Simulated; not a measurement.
# LaVO4 (I4_1/amd): the host for defect calculations, part 3 of 3

Aim: the runs on the perfect crystal LaVO4 (I4_1/amd) that a defect calculation needs first.

Plane-wave PAW DFT, PBEsol; single point of the host's primitive cell on a dense mesh (the session's first sound run).

So far: Set-up; Primitive cell on a dense mesh; Self-consistent run; Defect free supercell relaxed from its symmetric sites.

## 5. Defect free supercell relaxed from displaced atoms

This step: plane-wave PAW DFT, PBEsol; relaxation of the defect-free supercell from random displacements, a test of the host's stability.

pristine.rattled/input.yaml

```yaml
crystal:
  lattice:
    - [-7.4320012481, 7.4320012481, 6.4878308426]
    - [7.4320012481, -7.4320012481, 6.4878308426]
    - [11.1480018721, 11.1480018721, -9.7317462639]
  atoms:
    - { symbol: La, position: [0.0, 0.0, 0.0] }
    - { symbol: La, position: [0.375, 0.125, 0.1666666667] }
    - { symbol: V, position: [0.125, 0.375, 0.1666666667] }
    - { symbol: V, position: [0.25, 0.25, 0.0] }
    - { symbol: O, position: [0.2547490312, 0.1660050026, 0.0591626857] }
    - { symbol: O, position: [0.0410050026, 0.2022609742, 0.107503981] }
    - { symbol: O, position: [0.0410050026, 0.3797490312, 0.2258293523] }
    - { symbol: O, position: [0.0772609742, 0.1660050026, 0.2741706477] }
    - { symbol: O, position: [0.3339949974, 0.4227390258, 0.0591626857] }
    - { symbol: O, position: [0.1202509688, 0.4589949974, 0.107503981] }
    - { symbol: O, position: [0.2977390258, 0.4589949974, 0.2258293523] }
    - { symbol: O, position: [0.3339949974, 0.2452509688, 0.2741706477] }
    - { symbol: La, position: [0.0, 0.0, 0.3333333333] }
    - { symbol: La, position: [0.375, 0.125, 0.5] }
    - { symbol: V, position: [0.125, 0.375, 0.5] }
    - { symbol: V, position: [0.25, 0.25, 0.3333333333] }
    - { symbol: O, position: [0.2547490312, 0.1660050026, 0.392496019] }
    - { symbol: O, position: [0.0410050026, 0.2022609742, 0.4408373143] }
    - { symbol: O, position: [0.0410050026, 0.3797490312, 0.5591626857] }
    - { symbol: O, position: [0.0772609742, 0.1660050026, 0.607503981] }
    - { symbol: O, position: [0.3339949974, 0.4227390258, 0.392496019] }
    - { symbol: O, position: [0.1202509688, 0.4589949974, 0.4408373143] }
    - { symbol: O, position: [0.2977390258, 0.4589949974, 0.5591626857] }
    - { symbol: O, position: [0.3339949974, 0.2452509688, 0.607503981] }
    - { symbol: La, position: [0.0, 0.0, 0.6666666667] }
    - { symbol: La, position: [0.375, 0.125, 0.8333333333] }
    - { symbol: V, position: [0.125, 0.375, 0.8333333333] }
    - { symbol: V, position: [0.25, 0.25, 0.6666666667] }
    - { symbol: O, position: [0.2547490312, 0.1660050026, 0.7258293523] }
    - { symbol: O, position: [0.0410050026, 0.2022609742, 0.7741706477] }
[... 108 atom lines left out ...]
    - { symbol: O, position: [0.5410050026, 0.8797490312, 0.892496019] }
    - { symbol: O, position: [0.5772609742, 0.6660050026, 0.9408373143] }
    - { symbol: O, position: [0.8339949974, 0.9227390258, 0.7258293523] }
    - { symbol: O, position: [0.6202509688, 0.9589949974, 0.7741706477] }
    - { symbol: O, position: [0.7977390258, 0.9589949974, 0.892496019] }
    - { symbol: O, position: [0.8339949974, 0.7452509688, 0.9408373143] }
basis:
  ecutwfc: 420
  xc_grid: 2
hamiltonian:
  xc: pbesol
kpoints:
  mp_grid: { grid: [1, 1, 1] }
scf:
  occupations: { method: fermi_dirac, width: 0.01 }
  max_iter: 80
output:
  forces: true
relax:
  f_tol: 0.01
  max_steps: 120
  random_displacement: { amplitude: 0.08, seed: 57 }
checkpoint:
  write: "../pristine.rattled.run"
  compress: false
  write_wavefunctions: false
  write_every: 100000
```

Launch:

```sh
> dft run input.yaml --threads 4 --pin off --max-ram 15073MiB --backend cpu --events-out ev --progress --plain --runs-dir out
```

Numbers of over 12 decimals in the logs are rounded to 6 here.

The program printed:

```text
[...]
Crystal: 144 atoms, lattice volume = 2150.118 Å³
Basis set: ecut = 420 eV, 42057 PW (Γ), exchange–correlation on 180×180×250 points (8 copies of the dense FFT grid, shifted against one another)
Bands: 720, of which v1, the nominal top of the filled ones, is band 576 counted from 1 (575 counted from 0)
Symmetry: 1 space group operations
k-points: 1
[...]
SCF iter   1: F=—  HF=-271149.252397 eV  |F-HF|=—  |Δ(HF+E_count)|=         —  Δρ=1.61e-2  dr2=5.13e0  ethr=1.77e-3  ⟨swp⟩=5.0  Hψ=2647  notcnv=0  defer=84
[...]
SCF iter  12: F=-271148.290550 eV  HF=-271148.290550 eV  |F-HF|=5.08e-7  |Δ(HF+E_count)|=   1.11e-6  Δρ=7.23e-6  dr2=1.33e-6  ethr=2.17e-10  ⟨swp⟩=4.0  Hψ=1889  notcnv=0
SCF 1 converged in 12 iterations: F = -271148.290550 eV  dr2 = 1.33e-6
[...]
relax step   1: F+E_penalty+E_count = -271148.29054953 eV  Δ(F+E_penalty+E_count) = +0.000e0 eV  max|allowed force component| = 5.546e0 eV/Å  Δτ_max = 0.0000 Å  (12 SCF iters, dr2 threshold 2.50e-6 eV, accepted)
[... the SCF cycles and remarks between the steps are left out from here to the last step ...]
relax step   2: F+E_penalty+E_count = -271154.57441807 eV  Δ(F+E_penalty+E_count) = -6.284e0 eV  max|allowed force component| = 2.710e0 eV/Å  Δτ_max = 0.1949 Å  (9 SCF iters, dr2 threshold 1.00e-4 eV, accepted)
relax step   3: F+E_penalty+E_count = -271157.05419056 eV  Δ(F+E_penalty+E_count) = -2.480e0 eV  max|allowed force component| = 1.106e-1 eV/Å  Δτ_max = 0.1301 Å  (9 SCF iters, dr2 threshold 1.00e-4 eV, accepted)
relax step   4: F+E_penalty+E_count = -271157.08059766 eV  Δ(F+E_penalty+E_count) = -2.641e-2 eV  max|allowed force component| = 7.492e-3 eV/Å  Δτ_max = 0.0302 Å  (9 SCF iters, dr2 threshold 7.64e-7 eV, accepted)
[...]
SCF iter   4: F=-271157.080598 eV  HF=-271157.080598 eV  |F-HF|=3.47e-8  |Δ(HF+E_count)|=   1.05e-7  Δρ=1.84e-6  dr2=9.06e-8  ethr=8.68e-12  ⟨swp⟩=3.0  Hψ=1869  notcnv=0
SCF 5 converged in 4 iterations: F = -271157.080598 eV  dr2 = 9.06e-8
relax step   5: F+E_penalty+E_count = -271157.08059789 eV  Δ(F+E_penalty+E_count) = -2.251e-7 eV  max|allowed force component| = 7.516e-3 eV/Å  Δτ_max = 0.0000 Å  (4 SCF iters, accepted)
SCF converged after 4 iterations
Free energy (F): -271157.080598 eV
[...]
Internal energy: -271157.080598 eV  (E = F + TS)
E sigma→0 (E₀):  -271157.080598 eV
Fermi energy:    7.458350 eV
[...]
--- Forces (eV/Å), atoms counted from 1 ---
  atom   1  La     0.00111915    -0.00092518    -0.00054739
  atom   2  La     0.00402452    -0.00187549    -0.00222079
  atom   3  V      0.00471541     0.00622753     0.00157124
  atom   4  V      0.00412573    -0.00213076     0.00304093
  atom   5  O      0.00030702    -0.00366249    -0.00226335
  atom   6  O     -0.00524955    -0.00181393    -0.00450718
  atom   7  O     -0.00284317    -0.00022634     0.00025584
  atom   8  O     -0.00431509     0.00006143    -0.00301870
  atom   9  O     -0.00337550    -0.00439145    -0.00379191
  atom  10  O      0.00163138    -0.00401062     0.00078445
  atom  11  O     -0.00154506     0.00146926     0.00030665
  atom  12  O     -0.00381641    -0.00054166     0.00359424
  atom  13  La     0.00061259     0.00450686     0.00124656
  atom  14  La    -0.00180289     0.00038172     0.00206702
  atom  15  V     -0.00198035    -0.00294254     0.00296382
  atom  16  V      0.00013601    -0.00026776    -0.00173979
  atom  17  O      0.00148642     0.00031507    -0.00113622
  atom  18  O     -0.00421312     0.00032496    -0.00043994
  atom  19  O      0.00676237     0.00205398     0.00017088
  atom  20  O      0.00199474    -0.00166388    -0.00006537
  atom  21  O      0.00068204     0.00195981    -0.00127388
  atom  22  O      0.00267264     0.00088730    -0.00208086
  atom  23  O     -0.00352695    -0.00160106    -0.00180202
  atom  24  O      0.00079676     0.00287998    -0.00270136
  atom  25  La    -0.00049497    -0.00257482     0.00049494
  atom  26  La     0.00215714    -0.00367726     0.00144968
  atom  27  V     -0.00057640    -0.00003138     0.00074688
  atom  28  V     -0.00166517    -0.00254194     0.00496450
  atom  29  O     -0.00083950     0.00104821    -0.00196457
  atom  30  O     -0.00285778     0.00195675     0.00013555
  atom  31  O      0.00150568    -0.00078532     0.00099493
  atom  32  O      0.00370553    -0.00145786    -0.00047841
  atom  33  O     -0.00090332    -0.00461771    -0.00007267
  atom  34  O      0.00170991     0.00029205    -0.00095394
  atom  35  O     -0.00409357    -0.00191729    -0.00054388
  atom  36  O      0.00186401     0.00086424     0.00134125
  atom  37  La    -0.00018310     0.00120706    -0.00103582
  atom  38  La     0.00361902     0.00452413    -0.00038423
  atom  39  V     -0.00102921     0.00173510    -0.00181889
  atom  40  V     -0.00352054     0.00047423    -0.00114753
[...]
atom 133  La    -0.00190052    -0.00247155     0.00118645
  atom 134  La     0.00146808    -0.00090661    -0.00211711
  atom 135  V     -0.00306582    -0.00066620     0.00136703
  atom 136  V     -0.00082083    -0.00375504    -0.00115251
  atom 137  O      0.00131138     0.00346038    -0.00333802
  atom 138  O      0.00324915     0.00219577     0.00219200
  atom 139  O      0.00331022     0.00015084    -0.00231870
  atom 140  O      0.00132922    -0.00063737    -0.00082590
  atom 141  O      0.00123086     0.00075620     0.00179494
  atom 142  O      0.00062868     0.00230007    -0.00051741
  atom 143  O     -0.00235135     0.00038578     0.00181763
  atom 144  O     -0.00008911    -0.00133599     0.00052413
  max |Σ_I F_I| component: 6.52e-5 eV/Å
--- Relaxed structure (5 steps of the walk, 5 accepted, 0 SCFs on fresh bases) ---
  F+E_penalty+E_count = -271157.08059789 eV   max|allowed force component| = 7.516e-3 eV/Å
  atoms:
    - { symbol: La, position: [4.010504369700779e-5, -9.049606302735861e-5, -0.000274] }
    - { symbol: La, position: [0.375121, 0.125156, 0.166585] }
    - { symbol: V, position: [0.124891, 0.374974, 0.166361] }
    - { symbol: V, position: [0.250052, 0.249871, -0.000263] }
    - { symbol: O, position: [0.254818, 0.165767, 0.058818] }
    - { symbol: O, position: [0.041107, 0.202254, 0.107329] }
    - { symbol: O, position: [0.040761, 0.379755, 0.225426] }
    - { symbol: O, position: [0.077189, 0.166392, 0.274118] }
    - { symbol: O, position: [0.334116, 0.422628, 0.058940] }
    - { symbol: O, position: [0.120240, 0.458955, 0.107179] }
    - { symbol: O, position: [0.297622, 0.459037, 0.225559] }
    - { symbol: O, position: [0.333843, 0.245305, 0.273959] }
    - { symbol: La, position: [-0.000161, 9.635028538279578e-5, 0.333088] }
    - { symbol: La, position: [0.374846, 0.125066, 0.499771] }
    - { symbol: V, position: [0.125040, 0.375061, 0.499826] }
    - { symbol: V, position: [0.249912, 0.250128, 0.333141] }
    - { symbol: O, position: [0.254629, 0.165979, 0.392192] }
    - { symbol: O, position: [0.041219, 0.202324, 0.440812] }
    - { symbol: O, position: [0.040724, 0.379651, 0.558781] }
    - { symbol: O, position: [0.077306, 0.166259, 0.607541] }
    - { symbol: O, position: [0.334022, 0.422884, 0.392278] }
    - { symbol: O, position: [0.120298, 0.458925, 0.440579] }
    - { symbol: O, position: [0.297776, 0.459209, 0.559094] }
    - { symbol: O, position: [0.333915, 0.245420, 0.607328] }
    - { symbol: La, position: [-1.8096297560221686e-5, 7.25467991147255e-5, 0.666552] }
    - { symbol: La, position: [0.374974, 0.124781, 0.833041] }
    - { symbol: V, position: [0.124888, 0.375104, 0.833217] }
    - { symbol: V, position: [0.250035, 0.250082, 0.666584] }
    - { symbol: O, position: [0.254728, 0.165845, 0.725588] }
    - { symbol: O, position: [0.041027, 0.202376, 0.774150] }
    - { symbol: O, position: [0.040720, 0.379788, 0.892270] }
    - { symbol: O, position: [0.077297, 0.165940, 0.940641] }
    - { symbol: O, position: [0.334170, 0.422813, 0.725867] }
    - { symbol: O, position: [0.120168, 0.459047, 0.774012] }
    - { symbol: O, position: [0.297638, 0.459222, 0.892444] }
    - { symbol: O, position: [0.333989, 0.245133, 0.940533] }
    - { symbol: La, position: [-3.514775210888832e-5, 0.500225, -0.000111] }
    - { symbol: La, position: [0.374902, 0.624918, 0.166353] }
    - { symbol: V, position: [0.125091, 0.875292, 0.166651] }
    - { symbol: V, position: [0.249991, 0.750213, -8.945623511683043e-5] }
    - { symbol: O, position: [0.254690, 0.666119, 0.059011] }
    - { symbol: O, position: [0.041264, 0.702581, 0.107581] }
    - { symbol: O, position: [0.040784, 0.879901, 0.225635] }
    - { symbol: O, position: [0.077333, 0.666212, 0.274055] }
    - { symbol: O, position: [0.334004, 0.922951, 0.059037] }
    - { symbol: O, position: [0.120385, 0.959254, 0.107472] }
    - { symbol: O, position: [0.297838, 0.959270, 0.225809] }
    - { symbol: O, position: [0.334122, 0.745324, 0.274069] }
    - { symbol: La, position: [2.3895028162211428e-5, 0.500057, 0.333120] }
    - { symbol: La, position: [0.375026, 0.625007, 0.499778] }
    - { symbol: V, position: [0.124811, 0.875122, 0.499773] }
    - { symbol: V, position: [0.250035, 0.750052, 0.333166] }
    - { symbol: O, position: [0.254634, 0.665900, 0.392254] }
    - { symbol: O, position: [0.041002, 0.702395, 0.440696] }
    - { symbol: O, position: [0.040610, 0.879763, 0.558803] }
    - { symbol: O, position: [0.077106, 0.665912, 0.607207] }
    - { symbol: O, position: [0.334010, 0.922786, 0.392308] }
    - { symbol: O, position: [0.120142, 0.959123, 0.440605] }
    - { symbol: O, position: [0.297554, 0.959259, 0.559031] }
    - { symbol: O, position: [0.333864, 0.745204, 0.607141] }
    - { symbol: La, position: [-0.000194, 0.499800, 0.666336] }
    - { symbol: La, position: [0.374824, 0.625093, 0.833178] }
    - { symbol: V, position: [0.124945, 0.874747, 0.832992] }
    - { symbol: V, position: [0.249824, 0.749800, 0.666302] }
[...]
- { symbol: La, position: [0.499974, 0.000191, -0.000124] }
    - { symbol: La, position: [0.874934, 0.124960, 0.166354] }
    - { symbol: V, position: [0.624997, 0.375206, 0.166543] }
    - { symbol: V, position: [0.749964, 0.250210, -0.000113] }
[...]
- { symbol: La, position: [0.500044, -1.7923860851440355e-5, 0.333132] }
    - { symbol: La, position: [0.875037, 0.124973, 0.499780] }
    - { symbol: V, position: [0.624911, 0.375012, 0.499761] }
    - { symbol: V, position: [0.750095, 0.249989, 0.333125] }
[...]
- { symbol: La, position: [0.499818, -0.000184, 0.666324] }
    - { symbol: La, position: [0.874891, 0.125073, 0.833208] }
    - { symbol: V, position: [0.624968, 0.374780, 0.833035] }
    - { symbol: V, position: [0.749803, 0.249748, 0.666324] }
[...]
- { symbol: La, position: [0.499928, 0.499884, -0.000334] }
    - { symbol: La, position: [0.874979, 0.625192, 0.166516] }
    - { symbol: V, position: [0.624897, 0.874920, 0.166347] }
    - { symbol: V, position: [0.749950, 0.749905, -0.000354] }
[...]
- { symbol: La, position: [0.499905, 0.500004, 0.333066] }
    - { symbol: La, position: [0.874912, 0.625047, 0.499763] }
    - { symbol: V, position: [0.625050, 0.874958, 0.499761] }
    - { symbol: V, position: [0.749885, 0.749990, 0.333067] }
[...]
- { symbol: O, position: [0.833779, 0.922742, 0.392147] }
    - { symbol: O, position: [0.620313, 0.959001, 0.440638] }
    - { symbol: O, position: [0.797778, 0.958905, 0.558889] }
    - { symbol: O, position: [0.833964, 0.745308, 0.607371] }
    - { symbol: La, position: [0.499991, 0.500069, 0.666555] }
    - { symbol: La, position: [0.874940, 0.624811, 0.833012] }
    - { symbol: V, position: [0.624880, 0.875050, 0.833165] }
    - { symbol: V, position: [0.749974, 0.750060, 0.666526] }
    - { symbol: O, position: [0.754716, 0.665943, 0.725602] }
    - { symbol: O, position: [0.540930, 0.702303, 0.774049] }
    - { symbol: O, position: [0.540767, 0.879789, 0.892245] }
    - { symbol: O, position: [0.577206, 0.665929, 0.940531] }
    - { symbol: O, position: [0.833946, 0.922805, 0.725671] }
    - { symbol: O, position: [0.620163, 0.959071, 0.774015] }
    - { symbol: O, position: [0.797630, 0.959086, 0.892351] }
    - { symbol: O, position: [0.834066, 0.745202, 0.940558] }
```

The job ended after 4.8 min (4 threads of Arm Neoverse V1, shared host; peak memory 4.2 GiB).

Step by step:

| step | energy less that of the first step (eV) | largest force component (eV/Å) |
| --- | --- | --- |
| 1 | 0.0000 | 5.5459 |
| 2 | -6.2839 | 2.7096 |
| 3 | -8.7636 | 0.1106 |
| 4 | -8.7900 | 0.0075 |
| 5 | -8.7900 | 0.0075 |

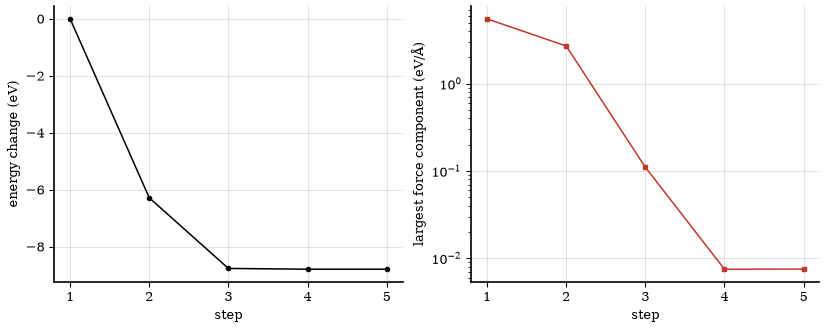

Energy and largest force along the relaxation.

The relaxation ends 61 meV an atom lower than the displaced start, with a largest force component of 0.0075 eV/Å.

## 6. Summary of results

| Item | Value |
| --- | --- |
| supercell relaxed in its symmetry less the displaced and relaxed one | 0.000 eV |
| energy an atom at the zone centre alone less that on the dense mesh | 0.001 eV |

What this shows: Step 5: The energy fell by 8.790 eV from the randomly displaced start; against the sites as typed, O8 ends farthest off, by 0.01 Å, once the mean shift is taken out. The displaced cell ends within 0.01 eV of the symmetric one relaxed in its symmetry, so no lower structure shows in this supercell. All at zero temperature.

[Logs are printed without paths, hosts, clocks, repeated set-up lines and the standing remarks that a program may print on its own settings, such as how far it seeks lower states.]

[Hosts, paths, dates, database ids (printed as entryN), source tags and the programs' standing remarks are cut or masked in the printed files.]

[Runs of the host that timed out are not shown.]

[For some hosts the program warned that the k-mesh of the response run may be too coarse for force constants and the static dielectric constant; such warnings are not always shown.]
